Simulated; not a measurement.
**Single-point calculation of W5O**

System: W5O (slab, 6 atoms in the cell).
Method: DFT, PBEsol, plane waves, PAW, no spin polarisation.

The structure derives from an entry of the Crystallography Open Database. Figures and captions count atoms from 1; the log counts them from 0 in places.

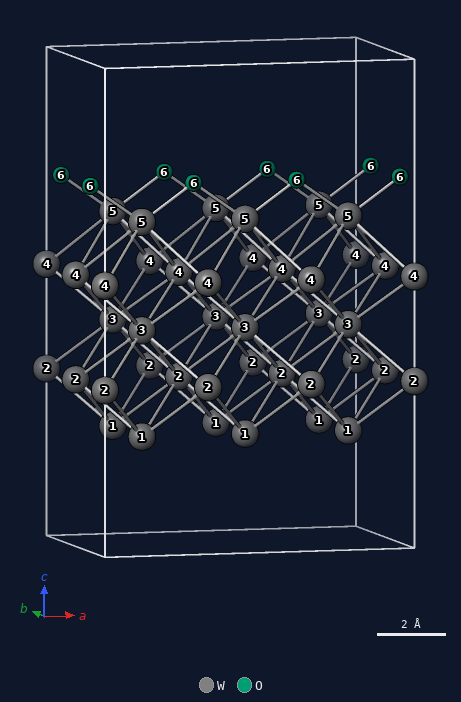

The structure (ball-and-stick view of the 3 × 2 repeat of the cell, with the vacuum cut short, seen slightly off an axis; atoms are numbered from 1 in the order of the input). An atom can appear more than once, as a periodic image.

Input file:
```yaml
crystal:
  lattice:
    - [3.1543602775, 0.0, 0.0]
    - [0.0, 3.1543602775, 0.0]
    - [0.0, 0.0, 25.308720555]
  atoms:
    - { symbol: W, position: [0.5, 0.5, 0.3358526158] }
    - { symbol: W, position: [0.0, 0.0, 0.3981702717] }
    - { symbol: W, position: [0.5, 0.5, 0.4600535071] }
    - { symbol: W, position: [0.0, 0.0, 0.5204493822] }
    - { symbol: W, position: [0.5, 0.5, 0.5867667971] }
    - { symbol: O, position: [0.0, 0.5, 0.6307114644] }
basis:
  ecutwfc: 420
kpoints:
  mp_grid: { grid: [9, 9, 1], shift: [0.5, 0.5, 0.0] }
hamiltonian:
  xc: pbesol
scf:
  occupations: { method: gaussian, width: 0.1 }
output:
  forces: true
  eigenvalues: true
efield:
  axis: 3
  dipole_correction: true
  ramp_width: 0.04
```

Run on 2 threads of Arm Neoverse V1, 24 GiB of memory available, shared host.

Launched with:
```bash
dft run input.yaml --threads 2 --pin off --max-ram 5120MiB --backend cpu --events-out ev --progress --plain --runs-dir out
```

Log:
```
Engine: dft, aarch64-unknown-linux-gnu
Pseudopotentials: kind: paw
Pseudopotential: W, paw, valence charge 14, recommended cutoff 420 eV (normal), W.paw
Pseudopotential: O, paw, valence charge 6, recommended cutoff 420 eV (normal), O.paw
Functional definition: PBEsol
  exchange = pbesol_x
  correlation = pbesol_c
Crystal: 6 atoms, lattice volume = 251.821 Å³
Basis set: ecut = 420 eV, 4957 PW (Γ), exchange–correlation on 48×48×360 points (8 copies of the dense FFT grid, shifted against one another)
Bands: 46, of which v1, the nominal top of the filled ones, is band 38 counted from 1 (37 counted from 0)
Symmetry: 4 space group operations
Space group: Pmm2 (ITA 25), of the structure as read, at distance tolerance 6.3e-5 Å
k-points: 25 of 81
Non-local potential: W, projectors of the file, l = 0: 3, l = 1: 2, l = 2: 2, l = 3: 1
Non-local potential: O, projectors of the file, l = 0: 2, l = 1: 2, l = 2: 1
PAW form: soft (Blöchl's): semilocal exchange-correlation on the pseudo side does not see the compensation charge
PAW frozen core: W, regenerated for the run's functional, and the local potential with it (the file was generated under x = pbe(κ = 0.804, μ = 0.2195149727645171), c = pbe(β = 0.06672455060314922))
PAW frozen core: O, regenerated for the run's functional, and the local potential with it (the file was generated under x = pbe(κ = 0.804, μ = 0.2195149727645171), c = pbe(β = 0.06672455060314922))
PAW one-centre angular grid: W, 590 points (default); XC on 64 Gauss nodes
PAW one-centre angular grid: O, 110 points (default); XC on 64 Gauss nodes
Initial density: superposition of atomic densities (neutral atoms: chi_scale 0, normalization atom), corrected by the library's trained network
Initial wavefunctions: pseudopotential atomic-orbital guess
Functional: x = pbesol(κ = 0.804, μ = 0.12345679012345678), c = pbesol(β = 0.046)
SCF iter   1: F=—  HF=-51839.907314 eV  |F-HF|=—  |Δ(HF+E_count)|=         —  Δρ=1.38e-2  dr2=1.22e1  ethr=1.77e-3  p=-0.037 e·Å  D=-2.63e-2 V/Å  ΔV_dip=0.67 eV  dr2_dipole=4.96e0  V_vac-E_F(+/−)=5.28/4.62 eV  ⟨swp⟩=9.3  Hψ=5835  notcnv=0
efield: sawtooth ramp at fractional position 0.9633 (placed from the atoms, in the widest stretch of the axis that holds none; the zero of the levels goes with the place), width 0.0400; the density the first Hamiltonian is built on has a dipole p = -0.037 e·Å; the dipole correction subtracts the counter field D = -2.63e-2 V/Å, which shifts the + side's vacuum level by +0.67 eV against the − side's; the planar-averaged density in the ramp window peaks in size at 7.6e-6 e/Å³
preconditioner: auto → LDOS  [metal: Δε(μ)=0.067 eV  Ē_g=5.852 eV  σ=0.100 eV  W_gap=0.34  n_scr=54 (ndim 8)  ℏωp=14.0 eV  f_vac=0.586  D(μ)=2.71/eV (n_scr^D=10)  β→1.0]
SCF iter   2: F=—  HF=-51840.503304 eV  |F-HF|=—  |Δ(HF+E_count)|=   5.96e-1  Δρ=2.66e-2  dr2=4.78e1  ethr=1.77e-3  p=-0.151 e·Å  D=-1.08e-1 V/Å  ΔV_dip=2.74 eV  dr2_dipole=1.82e1  V_vac-E_F(+/−)=6.38/3.64 eV  ⟨swp⟩=3.1  Hψ=2052  notcnv=0  defer=50  recentre
SCF iter   3: F=—  HF=-51839.698513 eV  |F-HF|=—  |Δ(HF+E_count)|=   8.05e-1  Δρ=5.26e-3  dr2=1.81e0  ethr=1.77e-3  p=-0.067 e·Å  D=-4.84e-2 V/Å  ΔV_dip=1.22 eV  dr2_dipole=7.53e-1  V_vac-E_F(+/−)=5.68/4.46 eV  ⟨swp⟩=2.9  Hψ=2244  notcnv=0  defer=22
SCF iter   4: F=—  HF=-51839.669521 eV  |F-HF|=—  |Δ(HF+E_count)|=   2.90e-2  Δρ=1.35e-3  dr2=5.77e-2  ethr=1.77e-3  p=-0.089 e·Å  D=-6.41e-2 V/Å  ΔV_dip=1.62 eV  dr2_dipole=2.04e-2  V_vac-E_F(+/−)=5.90/4.27 eV  ⟨swp⟩=1.1  Hψ=1141  notcnv=0  defer=23
SCF iter   5: F=—  HF=-51839.669439 eV  |F-HF|=—  |Δ(HF+E_count)|=   8.15e-5  Δρ=5.43e-4  dr2=6.24e-3  ethr=7.59e-5  p=-0.089 e·Å  D=-6.42e-2 V/Å  ΔV_dip=1.62 eV  dr2_dipole=1.72e-3  V_vac-E_F(+/−)=5.88/4.26 eV  ⟨swp⟩=1.5  Hψ=1244  notcnv=0  defer=39
SCF iter   6: F=—  HF=-51839.669489 eV  |F-HF|=—  |Δ(HF+E_count)|=   4.99e-5  Δρ=1.59e-4  dr2=1.14e-4  ethr=8.21e-6  p=-0.090 e·Å  D=-6.46e-2 V/Å  ΔV_dip=1.63 eV  dr2_dipole=1.73e-5  V_vac-E_F(+/−)=5.88/4.24 eV  ⟨swp⟩=1.5  Hψ=1208  notcnv=0  defer=39
SCF iter   7: F=—  HF=-51839.669537 eV  |F-HF|=—  |Δ(HF+E_count)|=   4.76e-5  Δρ=6.59e-5  dr2=1.51e-5  ethr=1.50e-7  p=-0.090 e·Å  D=-6.49e-2 V/Å  ΔV_dip=1.64 eV  dr2_dipole=4.22e-6  V_vac-E_F(+/−)=5.88/4.24 eV  ⟨swp⟩=2.8  Hψ=1719  notcnv=0  defer=39
SCF iter   8: F=—  HF=-51839.669654 eV  |F-HF|=—  |Δ(HF+E_count)|=   1.17e-4  Δρ=2.36e-5  dr2=2.74e-6  ethr=1.99e-8  p=-0.091 e·Å  D=-6.51e-2 V/Å  ΔV_dip=1.65 eV  dr2_dipole=2.90e-7  V_vac-E_F(+/−)=5.88/4.23 eV  ⟨swp⟩=2.4  Hψ=1783  notcnv=0  defer=44
SCF iter   9: F=—  HF=-51839.669655 eV  |F-HF|=—  |Δ(HF+E_count)|=   1.48e-6  Δρ=1.06e-5  dr2=5.27e-7  ethr=3.61e-9  p=-0.091 e·Å  D=-6.51e-2 V/Å  ΔV_dip=1.65 eV  dr2_dipole=2.23e-9  V_vac-E_F(+/−)=5.88/4.23 eV  ⟨swp⟩=2.2  Hψ=1586  notcnv=0  defer=44
SCF iter  10: F=—  HF=-51839.669656 eV  |F-HF|=—  |Δ(HF+E_count)|=   5.24e-7  Δρ=5.02e-6  dr2=2.40e-7  ethr=6.94e-10  p=-0.091 e·Å  D=-6.52e-2 V/Å  ΔV_dip=1.65 eV  dr2_dipole=6.60e-8  V_vac-E_F(+/−)=5.88/4.23 eV  ⟨swp⟩=2.7  Hψ=1736  notcnv=0  defer=44
SCF iter  11: F=-51839.669656 eV  HF=-51839.669656 eV  |F-HF|=5.35e-9  |Δ(HF+E_count)|=   7.94e-8  Δρ=1.89e-6  dr2=3.86e-8  ethr=1.32e-10  p=-0.091 e·Å  D=-6.52e-2 V/Å  ΔV_dip=1.65 eV  dr2_dipole=9.66e-9  V_vac-E_F(+/−)=5.88/4.23 eV  ⟨swp⟩=13.1  Hψ=5723  notcnv=0
SCF 1 converged in 11 iterations: F = -51839.669656 eV  dr2 = 3.86e-8
  greatest PAW one-centre occupation: 1.000 electrons in one spin orbital (limit 2), on the W atom at site 4 (counted from 0), in its partial waves of l = 0
```

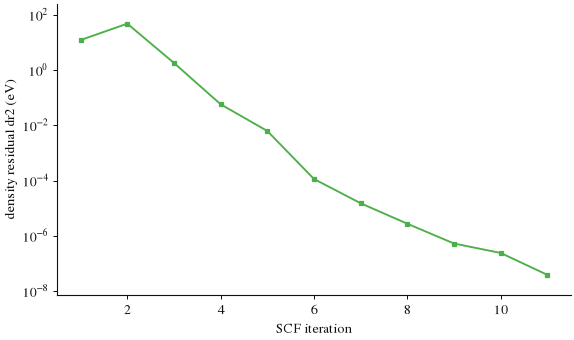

Convergence of the self-consistent field: density residual dr2 against the SCF iteration. The residual comes down, with one marked jump up, by a factor of about 4, at step 2.

```
SCF converged after 11 iterations
Free energy (F): -51839.669656 eV
Harris-Foulkes:  -51839.669656 eV  (|F-HF|=5.35e-9)
Internal energy: -51839.647313 eV  (E = F + TS)
E sigma→0 (E₀):  -51839.658484 eV
Entropy (-TS):   -0.022343 eV (-3.724 meV/atom)
Fermi energy:    3.958170 eV
Dipole field:    D = -0.065292 V/Å  (p = -0.090864 e·Å, saw-weighted, corrected)
Work function:   Φ+ = 5.8808 eV   Φ− = 4.2283 eV
Levels:          The Fermi level and band energies are counted from a zero that moves with the ramp; work functions are not
--- Per-component energies (eV) ---
  E_band       = -1726.237860
  E_kinetic    = 2414.819577
  E_local      = -100516.387713  (includes V_loc(G=0)·N_el)
  E_nonlocal   = 67.160787
  E_hartree    = 49128.765679
  E_xc         = -1391.763637
  E_vxc        = -1277.260498  (∫ρ·V_xc dr)
  E_paw        = -42332.405622  (= ΣΔE_a)
  E_vpaw       = -670.888242  (= ΣTr[D̂ρ^β])
  E_aug_tail   = 0.002065  (compensation charges beyond the density's cutoff)
  E_efield     = 0.002966  (sawtooth field / dipole correction)
  E_vefield    = -1.195515  (∫n·V_field dr)
  E_ewald      = 40789.014335
  E_core_change = 1.144249  (= ΣΔE_core)
  E_smearing   = -0.022343  (= −TS)
  E_closure    = 0.000000  (closes the sum)
  Σ components = -51839.669656   (vs F -51839.669656, Δ=0.00e0)
--- Forces (eV/Å), atoms counted from 1 ---
  atom   1  W      0.00000000     0.00000000     1.97688781
  atom   2  W      0.00000000     0.00000000    -2.06569803
  atom   3  W      0.00000000     0.00000000     0.02894263
  atom   4  W      0.00000000     0.00000000     0.02174236
  atom   5  W      0.00000000     0.00000000     0.08024435
  atom   6  O      0.00000000     0.00000000    -0.04206795
  max |Σ_I F_I| component: 5.12e-5 eV/Å
--- Band table (eV; the first three rows and the last of 25) ---
  k-point 0: bands = ["-70.4667", "-69.8814", "-69.8200", "-69.6773", "-69.4026", "-34.8412", "-34.7874", "-34.4625", "-34.3883", "-34.3397", "-34.3021", "-34.2081", "-34.0234", "-33.9967", "-33.7956", "-33.6689", "-33.6467", "-33.4706", "-33.4345", "-33.3985", "-15.1702", "-4.5947", "-2.8400", "-2.1433", "-2.0526", "-1.1949", "-1.0824", "-0.4226", "-0.0349", "0.3681", "0.9288", "2.5682", "2.8727", "2.9406", "3.1963", "3.4741", "3.5685", "3.7274", "4.1767", "4.6397", "4.8749", "5.1536", "5.5740", "6.0297", "6.2925", "6.5334"]
  k-point 1: bands = ["-70.4643", "-69.8716", "-69.8151", "-69.6834", "-69.4037", "-34.8451", "-34.7785", "-34.5280", "-34.4591", "-34.3863", "-34.2809", "-34.1745", "-34.0827", "-33.9842", "-33.7262", "-33.7200", "-33.6653", "-33.4805", "-33.4448", "-33.4154", "-15.1293", "-4.0639", "-2.6127", "-2.0875", "-1.9244", "-1.0090", "-0.6907", "-0.3958", "-0.2000", "0.6927", "1.4143", "2.2201", "2.3231", "2.3832", "2.9685", "3.2381", "3.6256", "3.7321", "4.2964", "4.5225", "5.1068", "5.4035", "5.5696", "5.9487", "6.2667", "6.5013"]
  k-point 2: bands = ["-70.4607", "-69.8563", "-69.8055", "-69.6950", "-69.4054", "-34.8566", "-34.7639", "-34.6294", "-34.5410", "-34.4715", "-34.2401", "-34.1705", "-34.0984", "-33.9561", "-33.7776", "-33.7035", "-33.6780", "-33.5266", "-33.4493", "-33.4230", "-15.0661", "-3.1304", "-2.3984", "-2.0336", "-1.7326", "-0.9382", "-0.8276", "-0.2735", "0.1081", "1.4969", "1.6624", "1.7344", "2.3578", "2.4972", "2.8248", "3.0462", "3.2317", "3.4566", "4.3312", "4.8399", "5.2276", "5.2830", "5.4439", "5.6775", "5.9158", "6.4420"]
  k-point 24: bands = ["-70.4455", "-69.8293", "-69.7755", "-69.7079", "-69.3980", "-35.1258", "-34.7421", "-34.7321", "-34.6591", "-34.6039", "-34.2391", "-34.2385", "-34.1929", "-34.0284", "-33.9635", "-33.7767", "-33.7623", "-33.6644", "-33.4689", "-33.4631", "-14.5831", "-2.2929", "-2.1494", "-1.1170", "-1.0170", "0.2877", "0.5115", "0.6617", "0.6663", "0.8902", "0.9250", "1.1538", "1.7122", "1.8264", "3.1868", "3.4399", "3.6203", "5.7937", "5.8214", "5.9888", "6.1848", "6.4106", "6.6921", "6.8167", "7.3413", "7.4164"]
```

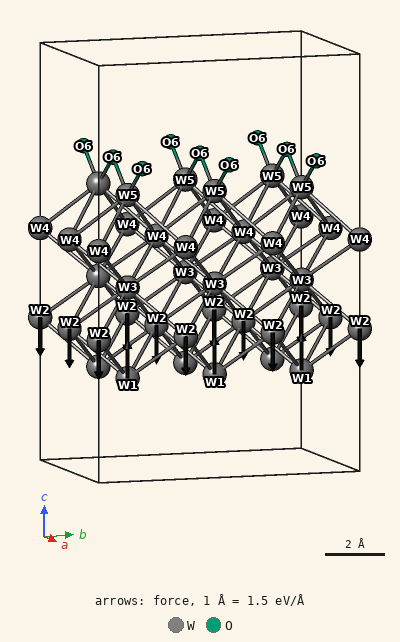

Forces on the atoms as black arrows (ball-and-stick view of the 2 × 3 repeat of the cell, with the vacuum cut short, seen slightly off an axis; atoms are numbered from 1 in the order of the input); the smallest are left out. The largest act on W2 (2.07 eV/Å); W1 (1.98 eV/Å). The geometry is not a stationary point of this energy.

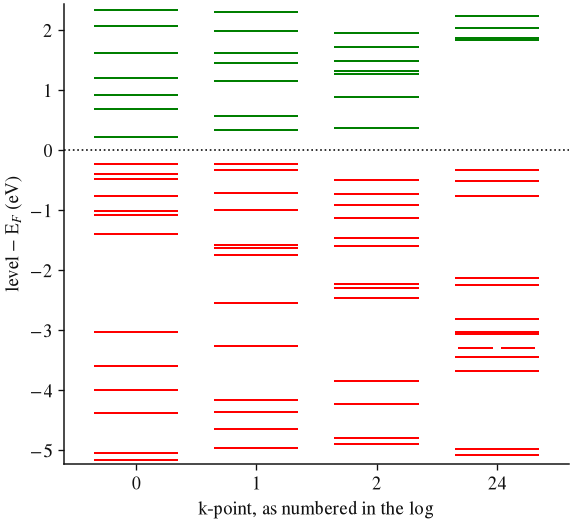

Kohn–Sham levels near the Fermi level (dotted) at the few k-points that the log prints; levels within 0.02 eV of each other stand side by side. The system is metallic on the full mesh.

Key numbers:

```json
{"quantity": "outcome", "value": "converged"}
{"quantity": "electrons treated", "value": "76"}
{"quantity": "free energy", "value": "−51839.6697 eV"}
{"quantity": "Fermi energy", "value": "3.958 eV"}
{"quantity": "gap on the k-point mesh", "value": "none (metallic)"}
{"quantity": "largest force (length of the vector)", "value": "2.066 eV/Å"}
{"quantity": "wall time", "value": "16 s (CPU time 32 s)"}
{"quantity": "peak memory", "value": "0.55 GiB"}
```

Remarks:

Settings chosen away from the usual ones: kpoints.mp_grid.shift set to [0.5, 0.5, 0.0]. Spin–orbit coupling is left out, which matters for W.
